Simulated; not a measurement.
# Single-point calculation, with input and output: EuNiGe2 (part 1 of 2)

The run: single-point calculation of EuNiGe2 (Cmcm, 8 atoms in the cell). Method and program: DFT r2SCAN, scalar-relativistic, plane waves, PAW, spin-polarised.

The structure derives from a Materials Project entry. Figures and captions count atoms from 1; the log counts them from 0 in places.

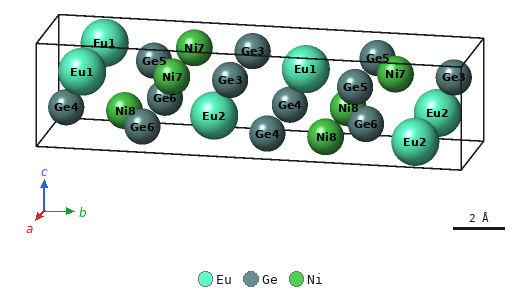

**Figure 1.** The structure as given in the input (spheres-only view of the cell 2 times as large as that of the calculation, set on its symmetry axes, seen slightly off an axis; atoms are numbered from 1 in the order of the input). An atom can appear more than once, as a periodic image.

## Input file
```yaml
crystal:
  lattice:
    - [2.16396657, -8.51880541, 0.0]
    - [2.16396657, 8.51880541, 0.0]
    - [0.0, 0.0, 4.19890187]
  atoms:
    - { symbol: Eu, position: [0.892147, 0.107853, 0.75], spin: 7.0 }
    - { symbol: Eu, position: [0.107853, 0.892147, 0.25], spin: 7.0 }
    - { symbol: Ge, position: [0.543731, 0.456269, 0.75] }
    - { symbol: Ge, position: [0.456269, 0.543731, 0.25] }
    - { symbol: Ge, position: [0.249553, 0.750447, 0.75] }
    - { symbol: Ge, position: [0.750447, 0.249553, 0.25] }
    - { symbol: Ni, position: [0.681031, 0.318969, 0.75], spin: 0.8 }
    - { symbol: Ni, position: [0.318969, 0.681031, 0.25], spin: 0.8 }
basis:
  ecutwfc: 500
kpoints:
  mp_grid: { grid: [4, 4, 4] }
hamiltonian:
  xc: r2scan
scf:
  occupations: { method: gaussian, width: 0.1 }
  lower_state_search: "off"
output:
  forces: true
  stress: true
  eigenvalues: true
  populations: true
  hubbard: { sites: [{ species: Eu, l: f }] }
magnetization:
  spin_polarized: true
```

Hardware: 8 threads of Intel Xeon (Granite Rapids), 32 GiB of memory available, shared host.

Launch command:
```bash
dft run input.yaml --threads 8 --pin off --max-ram 14336MiB --backend cpu --events-out ev --progress --plain --runs-dir out
```

## What the program printed
```
basis.fft_grid_basis auto: the FFT boxes are laid along the combinations [[1, 1, 0], [0, 1, 0], [0, 0, 1]] of the cell's own vectors, 4.328, 8.789 and 4.199 Å long. The dense box has 32×72×32 points. Along the cell's own vectors, as sized, it would have 72×72×32, 2.25 times as many. Of the 8 symmetry operations that the crystal satisfies within crystal.symmetry.tolerance (time reversal apart; of a slab, those that keep its plane) the dense box along the cell's own vectors carries 8, and the one as laid loses 4 of those. basis.fft_grid_basis: typed keeps the cell's own vectors: state it where this run's energies or levels are differenced outside the engine with another run's, or held beside a run that keeps those vectors.
Eu: projections on atomic orbitals take those of the free atom [Kr 4d10] 4f7 5s2 5p6 5d0 6s2, of charge +0.00 (hamiltonian.pseudopotentials.projection_atoms); the dataset's partial waves leave at most 1.0e-3 of an orbital's norm unspanned inside its sphere
Engine: dft, x86_64-unknown-linux-gnu
Pseudopotentials: kind: paw
Pseudopotential: Eu, paw, valence charge 17, recommended cutoff 500 eV (meta_gga), Eu.paw
Pseudopotential: Ge, paw, valence charge 14, recommended cutoff 500 eV (meta_gga), Ge.paw
Pseudopotential: Ni, paw, valence charge 18, recommended cutoff 500 eV (meta_gga), Ni.paw
Functional definition: r2SCAN
  parameter k0 = 0.174
  parameter k1 = 0.065
  parameter a1 = 4.9479
  exchange = r2scan_x(k0 = k0, k1 = k1, a1 = a1)
  correlation = r2scan_c
Crystal: 8 atoms, lattice volume = 154.809 Å³
Basis set: ecut = 500 eV, 3895 PW (Γ), FFT grids on a1+a2, a2, a3, exchange–correlation on 128×288×128 points (64 copies of the dense FFT grid, shifted against one another)
Bands: 85, of which v1, the nominal top of the filled ones, is band 63 counted from 1 (62 counted from 0)
Symmetry: 8 space group operations
Space group: Cmcm (ITA 63), of the structure as read, at distance tolerance 5.4e-5 Å
Magnetic group: BNS 63.457 (UNI 555), of the structure as read, at distance tolerance 5.4e-5 Å
k-points: 21 of 64
Non-local potential: Eu, projectors of the file, l = 0: 3, l = 1: 2, l = 2: 2, l = 3: 3
Non-local potential: Ge, projectors of the file, l = 0: 2, l = 1: 2, l = 2: 3, l = 3: 1
Non-local potential: Ni, projectors of the file, l = 0: 3, l = 1: 2, l = 2: 3, l = 3: 1
PAW form: soft (Blöchl's): semilocal exchange-correlation on the pseudo side does not see the compensation charge
PAW frozen core: Eu, regenerated for the run's functional (the file was generated under x = pbe(κ = 0.804, μ = 0.2195149727645171), c = pbe(β = 0.06672455060314922))
PAW frozen core: Ge, regenerated for the run's functional (the file was generated under x = pbe(κ = 0.804, μ = 0.2195149727645171), c = pbe(β = 0.06672455060314922))
PAW frozen core: Ni, regenerated for the run's functional (the file was generated under x = pbe(κ = 0.804, μ = 0.2195149727645171), c = pbe(β = 0.06672455060314922))
PAW one-centre angular grid: Eu, 2702 points (default); XC on 160 Gauss nodes
PAW one-centre angular grid: Ge, 590 points (default); XC on 160 Gauss nodes
PAW one-centre angular grid: Ni, 590 points (default); XC on 160 Gauss nodes
Initial density: superposition of atomic densities (chi_scale 0.1, normalization cell)
Starting moments: Σ|m| = 15.6 μB on 4 of 8 sites
Initial wavefunctions: pseudopotential atomic-orbital guess
Functional: x = r2scan, c = r2scan; τ floored in thin density (d = 2e-4 eV/Å³)
SCF iter   1: F=-46448.033043 eV  HF=-46461.172193 eV  |F-HF|=1.31e1  |Δ(HF+E_count)|=         —  Δρ=2.13e-1 (↑2.13e-1 ↓1.99e-1)  dr2=2.55e1  dr2_τ=6.80e-1  dr2_m=5.47e1  M=14.976 μB ∫|m|=15.076 μB  β_m=0.30  ethr=3.10e-3  ⟨swp⟩=5.8  Hψ=12638  notcnv=0  defer=16
preconditioner: auto → Kerker (q_TF=auto, 2.636 Å⁻¹)  [metal: Δε(μ)=0.009 eV  Ē_g=16.750 eV  σ=0.100 eV  W_gap=0.05  n_scr=44 (ndim 8)  ℏωp=30.7 eV  f_vac=0.000  D(μ)=5.38/eV (n_scr^D=44)]
spin=Collinear: Kerker preconditioning applied to the charge; magnetization (m = ρ↑ − ρ↓) channel mixes plain (no charge-response kernel on spin).
SCF iter   2: F=-46465.832204 eV  HF=-46462.832055 eV  |F-HF|=3.00e0  |Δ(HF+E_count)|=    1.66e0  Δρ=1.53e-1 (↑1.53e-1 ↓1.27e-1)  dr2=2.51e0  dr2_τ=2.27e-1  dr2_m=2.70e1  M=14.904 μB ∫|m|=15.114 μB  β_m=0.30  ethr=3.10e-3  ⟨swp⟩=3.5  Hψ=8125  notcnv=0  defer=359  κ⁻¹=1.0e0(r=1)
SCF iter   3: F=-46461.486206 eV  HF=-46465.545106 eV  |F-HF|=4.06e0  |Δ(HF+E_count)|=    2.71e0  Δρ=9.70e-2 (↑6.60e-2 ↓9.70e-2)  dr2=7.06e0  dr2_τ=1.00e-1  dr2_m=8.85e0  M=13.637 μB ∫|m|=13.932 μB  β_m=0.30  ethr=1.99e-3  ⟨swp⟩=2.6  Hψ=6679  notcnv=0  defer=373  κ⁻¹=1.1e-1(r=2)
SCF iter   4: F=-46466.210037 eV  HF=-46466.565902 eV  |F-HF|=3.56e-1  |Δ(HF+E_count)|=    1.02e0  Δρ=8.13e-2 (↑8.13e-2 ↓6.94e-2)  dr2=2.35e0  dr2_τ=4.62e-2  dr2_m=7.81e0  M=14.361 μB ∫|m|=14.592 μB  β_m=0.30  ethr=1.99e-3  ⟨swp⟩=2.2  Hψ=4213  notcnv=0  defer=373  κ⁻¹=1.7e-3(r=3)
SCF iter   5: F=-46441.967516 eV  HF=-46468.245522 eV  |F-HF|=2.63e1  |Δ(HF+E_count)|=    1.68e0  Δρ=7.80e-2 (↑7.80e-2 ↓5.36e-2)  dr2=2.50e1  dr2_τ=4.36e-2  dr2_m=7.84e-1  M=11.963 μB ∫|m|=12.380 μB  β_m=0.30  ethr=1.87e-3  ⟨swp⟩=4.0  Hψ=9212  notcnv=0  defer=402  κ⁻¹=2.9e-4(r=4)
SCF iter   6: F=-46464.389130 eV  HF=-46467.379002 eV  |F-HF|=2.99e0  |Δ(HF+E_count)|=   8.67e-1  Δρ=5.10e-2 (↑1.99e-2 ↓5.10e-2)  dr2=3.35e0  dr2_τ=4.31e-2  dr2_m=1.36e0  M=13.237 μB ∫|m|=13.553 μB  β_m=0.30  ethr=1.87e-3  ⟨swp⟩=3.5  Hψ=5972  notcnv=0  defer=379  κ⁻¹=1.0e-4(r=5)
SCF iter   7: F=-46467.573127 eV  HF=-46467.433743 eV  |F-HF|=1.39e-1  |Δ(HF+E_count)|=   5.47e-2  Δρ=4.03e-2 (↑3.86e-2 ↓4.03e-2)  dr2=3.03e-1  dr2_τ=2.67e-2  dr2_m=2.14e0  M=13.901 μB ∫|m|=14.160 μB  β_m=0.30  ethr=1.87e-3  ⟨swp⟩=3.0  Hψ=4668  notcnv=0  defer=371  κ⁻¹=5.6e-5(r=6)
SCF iter   8: F=-46467.277114 eV  HF=-46467.627928 eV  |F-HF|=3.51e-1  |Δ(HF+E_count)|=   1.94e-1  Δρ=4.73e-2 (↑4.73e-2 ↓2.83e-2)  dr2=5.51e-1  dr2_τ=1.92e-2  dr2_m=2.02e0  M=14.250 μB ∫|m|=14.464 μB  β_m=0.30  ethr=2.41e-4  ⟨swp⟩=2.5  Hψ=5291  notcnv=0  defer=384  κ⁻¹=2.7e-5(r=7)
SCF iter   9: F=-46467.369935 eV  HF=-46467.707153 eV  |F-HF|=3.37e-1  |Δ(HF+E_count)|=   7.92e-2  Δρ=3.62e-2 (↑3.62e-2 ↓1.96e-2)  dr2=4.55e-1  dr2_τ=1.32e-2  dr2_m=1.10e0  M=14.213 μB ∫|m|=14.419 μB  β_m=0.30  ethr=2.41e-4  ⟨swp⟩=2.5  Hψ=4409  notcnv=0  defer=380  κ⁻¹=8.0e-6(r=8)
SCF iter  10: F=-46467.739062 eV  HF=-46467.734365 eV  |F-HF|=4.70e-3  |Δ(HF+E_count)|=   2.72e-2  Δρ=1.87e-2 (↑1.87e-2 ↓1.42e-2)  dr2=4.47e-2  dr2_τ=7.10e-3  dr2_m=3.80e-1  M=13.987 μB ∫|m|=14.212 μB  β_m=1.20  ethr=2.41e-4  ⟨swp⟩=3.1  Hψ=4617  notcnv=0  defer=378
Mixer restart at iter 10: flushing history
spin-set hold released at iteration 10 (site moments contracting): the magnetisation degrees of freedom join the quasi-Newton model from the next iteration; the mixer history was flushed
SCF iter  11: F=-46467.693428 eV  HF=-46467.572970 eV  |F-HF|=1.20e-1  |Δ(HF+E_count)|=   1.61e-1  Δρ=7.78e-3 (↑7.78e-3 ↓4.59e-3)  dr2=6.29e-2  dr2_τ=4.55e-3  dr2_m=4.36e-2  M=13.753 μB ∫|m|=13.999 μB  β_m=1.20  ethr=3.55e-5  ⟨swp⟩=2.6  Hψ=7192  notcnv=0  defer=378  κ⁻¹=1.0e0(r=1)
SCF iter  12: F=-46467.691382 eV  HF=-46467.710638 eV  |F-HF|=1.93e-2  |Δ(HF+E_count)|=   1.38e-1  Δρ=7.07e-3 (↑7.07e-3 ↓1.46e-3)  dr2=8.20e-2  dr2_τ=3.42e-5  dr2_m=1.86e-2  M=13.941 μB ∫|m|=14.165 μB  β_m=1.20  ethr=3.55e-5  ⟨swp⟩=2.3  Hψ=6354  notcnv=0  defer=386  κ⁻¹=7.6e-2(r=2)
SCF iter  13: F=-46467.766162 eV  HF=-46467.717337 eV  |F-HF|=4.88e-2  |Δ(HF+E_count)|=   6.70e-3  Δρ=1.22e-3 (↑8.78e-4 ↓1.22e-3)  dr2=5.29e-3  dr2_τ=3.55e-5  dr2_m=3.20e-4  M=13.830 μB ∫|m|=14.061 μB  β_m=1.20  ethr=3.55e-5  ⟨swp⟩=2.1  Hψ=3804  notcnv=0  defer=386  κ⁻¹=9.9e-4(r=3)
SCF iter  14: F=-46467.770729 eV  HF=-46467.745207 eV  |F-HF|=2.55e-2  |Δ(HF+E_count)|=   2.79e-2  Δρ=9.59e-4 (↑3.91e-4 ↓9.59e-4)  dr2=1.72e-3  dr2_τ=4.12e-5  dr2_m=4.30e-4  M=13.800 μB ∫|m|=14.029 μB  β_m=1.20  ethr=4.20e-6  ⟨swp⟩=2.2  Hψ=5676  notcnv=0  defer=387  κ⁻¹=6.7e-4(r=4)
SCF iter  15: F=-46467.773269 eV  HF=-46467.768597 eV  |F-HF|=4.67e-3  |Δ(HF+E_count)|=   2.34e-2  Δρ=7.26e-4 (↑2.71e-4 ↓7.26e-4)  dr2=1.38e-3  dr2_τ=2.92e-6  dr2_m=1.64e-4  M=13.777 μB ∫|m|=14.004 μB  β_m=1.20  ethr=1.36e-6  ⟨swp⟩=2.0  Hψ=6279  notcnv=0  defer=387  κ⁻¹=8.6e-5(r=5)
SCF iter  16: F=-46467.773431 eV  HF=-46467.770618 eV  |F-HF|=2.81e-3  |Δ(HF+E_count)|=   2.02e-3  Δρ=1.15e-3 (↑1.15e-3 ↓2.64e-4)  dr2=2.11e-3  dr2_τ=3.72e-6  dr2_m=4.16e-4  M=13.720 μB ∫|m|=13.950 μB  β_m=1.20  ethr=1.10e-6  ⟨swp⟩=2.4  Hψ=6489  notcnv=0  defer=389  κ⁻¹=1.0e-5(r=6)
SCF iter  17: F=-46467.774087 eV  HF=-46467.772349 eV  |F-HF|=1.74e-3  |Δ(HF+E_count)|=   1.73e-3  Δρ=1.01e-3 (↑1.01e-3 ↓1.83e-4)  dr2=1.65e-3  dr2_τ=1.14e-6  dr2_m=3.32e-4  M=13.710 μB ∫|m|=13.941 μB  β_m=1.20  ethr=1.10e-6  ⟨swp⟩=1.6  Hψ=4320  notcnv=0  defer=389  κ⁻¹=7.9e-6(r=7)
SCF iter  18: F=-46467.775360 eV  HF=-46467.775388 eV  |F-HF|=2.79e-5  |Δ(HF+E_count)|=   3.04e-3  Δρ=4.49e-4 (↑4.49e-4 ↓1.43e-4)  dr2=3.79e-4  dr2_τ=3.21e-7  dr2_m=9.47e-5  M=13.695 μB ∫|m|=13.930 μB  β_m=1.20  ethr=1.10e-6  ⟨swp⟩=2.1  Hψ=5727  notcnv=0  defer=389  κ⁻¹=1.2e-6(r=8)
SCF iter  19: F=-46467.775789 eV  HF=-46467.775648 eV  |F-HF|=1.41e-4  |Δ(HF+E_count)|=   2.60e-4  Δρ=1.16e-4 (↑9.26e-5 ↓1.16e-4)  dr2=3.21e-5  dr2_τ=3.09e-7  dr2_m=1.24e-5  M=13.683 μB ∫|m|=13.924 μB  β_m=1.20  ethr=3.01e-7  ⟨swp⟩=2.0  Hψ=4252  notcnv=0  defer=389  κ⁻¹=2.0e-6(r=8)
SCF iter  20: F=-46467.776000 eV  HF=-46467.775803 eV  |F-HF|=1.97e-4  |Δ(HF+E_count)|=   1.55e-4  Δρ=1.39e-4 (↑1.39e-4 ↓4.66e-5)  dr2=2.06e-5  dr2_τ=4.03e-7  dr2_m=9.36e-6  M=13.675 μB ∫|m|=13.921 μB  β_m=1.20  ethr=2.55e-8  ⟨swp⟩=2.2  Hψ=6082  notcnv=0  defer=390  κ⁻¹=1.4e-5(r=8)
SCF iter  21: F=-46467.776030 eV  HF=-46467.775803 eV  |F-HF|=2.27e-4  |Δ(HF+E_count)|=   4.61e-7  Δρ=6.44e-5 (↑6.44e-5 ↓3.08e-5)  dr2=5.22e-6  dr2_τ=2.26e-7  dr2_m=1.48e-6  M=13.669 μB ∫|m|=13.918 μB  β_m=1.20  ethr=1.63e-8  ⟨swp⟩=2.0  Hψ=5189  notcnv=0  defer=390  κ⁻¹=1.0e-4(r=8)
SCF iter  22: F=-46467.776067 eV  HF=-46467.776041 eV  |F-HF|=2.55e-5  |Δ(HF+E_count)|=   2.38e-4  Δρ=3.23e-5 (↑3.23e-5 ↓2.17e-5)  dr2=6.39e-7  dr2_τ=1.57e-8  dr2_m=7.80e-7  M=13.666 μB ∫|m|=13.917 μB  β_m=1.20  ethr=4.14e-9  ⟨swp⟩=3.0  Hψ=6151  notcnv=0  defer=390  κ⁻¹=2.5e-5(r=8)
SCF iter  23: F=-46467.776074 eV  HF=-46467.776065 eV  |F-HF|=8.57e-6  |Δ(HF+E_count)|=   2.38e-5  Δρ=3.70e-5 (↑3.70e-5 ↓1.69e-5)  dr2=1.17e-6  dr2_τ=7.83e-9  dr2_m=7.60e-7  M=13.662 μB ∫|m|=13.916 μB  β_m=1.20  ethr=5.07e-10  ⟨swp⟩=3.0  Hψ=6995  notcnv=0  defer=390  κ⁻¹=1.9e-5(r=8)
SCF iter  24: F=-46467.776074 eV  HF=-46467.776065 eV  |F-HF|=9.22e-6  |Δ(HF+E_count)|=   1.05e-8  Δρ=3.36e-5 (↑3.36e-5 ↓2.54e-5)  dr2=1.32e-6  dr2_τ=9.68e-9  dr2_m=8.86e-7  M=13.661 μB ∫|m|=13.916 μB  β_m=1.20  ethr=5.07e-10  ⟨swp⟩=2.0  Hψ=5826  notcnv=0  defer=390  κ⁻¹=4.7e-5(r=8)
SCF iter  25: F=-46467.776078 eV  HF=-46467.776073 eV  |F-HF|=5.01e-6  |Δ(HF+E_count)|=   7.49e-6  Δρ=2.67e-5 (↑2.67e-5 ↓1.66e-5)  dr2=6.91e-7  dr2_τ=2.61e-9  dr2_m=5.23e-7  M=13.660 μB ∫|m|=13.916 μB  β_m=1.20  ethr=5.07e-10  ⟨swp⟩=2.0  Hψ=5842  notcnv=0  defer=390  κ⁻¹=1.5e-5(r=8)
SCF iter  26: F=-46467.776082 eV  HF=-46467.776081 eV  |F-HF|=9.36e-7  |Δ(HF+E_count)|=   8.70e-6  Δρ=6.61e-6 (↑6.61e-6 ↓6.29e-6)  dr2=8.02e-8  dr2_τ=1.69e-9  dr2_m=3.64e-8  M=13.656 μB ∫|m|=13.916 μB  β_m=1.20  ethr=7.94e-11  ⟨swp⟩=10.9  Hψ=22745  notcnv=0  κ⁻¹=9.0e-6(r=8)
SCF iter  27: F=-46467.776083 eV  HF=-46467.776082 eV  |F-HF|=7.04e-7  |Δ(HF+E_count)|=   5.13e-7  Δρ=5.12e-6 (↑5.12e-6 ↓4.96e-6)  dr2=1.46e-8  dr2_τ=6.27e-10  dr2_m=3.25e-8  M=13.656 μB ∫|m|=13.916 μB  β_m=1.20  ethr=6.36e-11  ⟨swp⟩=4.7  Hψ=12535  notcnv=0  κ⁻¹=3.1e-5(r=8)
SCF iter  28: F=-46467.776083 eV  HF=-46467.776082 eV  |F-HF|=2.87e-7  |Δ(HF+E_count)|=   6.58e-7  Δρ=7.62e-6 (↑7.62e-6 ↓1.93e-6)  dr2=1.08e-7  dr2_τ=5.65e-10  dr2_m=1.87e-8  M=13.655 μB ∫|m|=13.916 μB  β_m=1.20  ethr=1.16e-11  ⟨swp⟩=6.0  Hψ=14541  notcnv=0  κ⁻¹=7.1e-5(r=8)
SCF iter  29: F=-46467.776083 eV  HF=-46467.776082 eV  |F-HF|=3.86e-7  |Δ(HF+E_count)|=   1.25e-7  Δρ=5.75e-6 (↑5.75e-6 ↓2.11e-6)  dr2=2.98e-8  dr2_τ=3.88e-10  dr2_m=1.89e-8  M=13.655 μB ∫|m|=13.916 μB  β_m=1.20  ethr=1.16e-11  ⟨swp⟩=2.7  Hψ=11943  notcnv=0  κ⁻¹=7.0e-5(r=8)
SCF iter  30: F=-46467.776083 eV  HF=-46467.776083 eV  |F-HF|=2.05e-7  |Δ(HF+E_count)|=   3.54e-7  Δρ=1.71e-6 (↑1.71e-6 ↓1.39e-6)  dr2=9.49e-9  dr2_τ=2.05e-10  dr2_m=1.37e-9  M=13.654 μB ∫|m|=13.916 μB  β_m=1.20  ethr=1.16e-11  ⟨swp⟩=5.9  Hψ=14507  notcnv=0  κ⁻¹=4.9e-4(r=8)
SCF iter  31: F=-46467.776083 eV  HF=-46467.776083 eV  |F-HF|=4.20e-8  |Δ(HF+E_count)|=   1.61e-7  Δρ=2.39e-6 (↑2.24e-6 ↓2.39e-6)  dr2=1.47e-8  dr2_τ=5.48e-11  dr2_m=3.50e-9  M=13.654 μB ∫|m|=13.916 μB  ethr=7.53e-12  ⟨swp⟩=4.6  Hψ=11402  notcnv=0
SCF 1 converged in 31 iterations: F = -46467.776083 eV  dr2 = 1.47e-8
  greatest PAW one-centre occupation: 1.001 electrons in one spin orbital (limit 2), on the Ni atom at site 7 (counted from 0), in its partial waves of l = 1
```

Cost: the r2SCAN single point behind this (8 atoms in its input) took 18 s on 8 threads of Intel Xeon 6975P-C (Granite Rapids). The machine was shared with other jobs. The program was a development build.
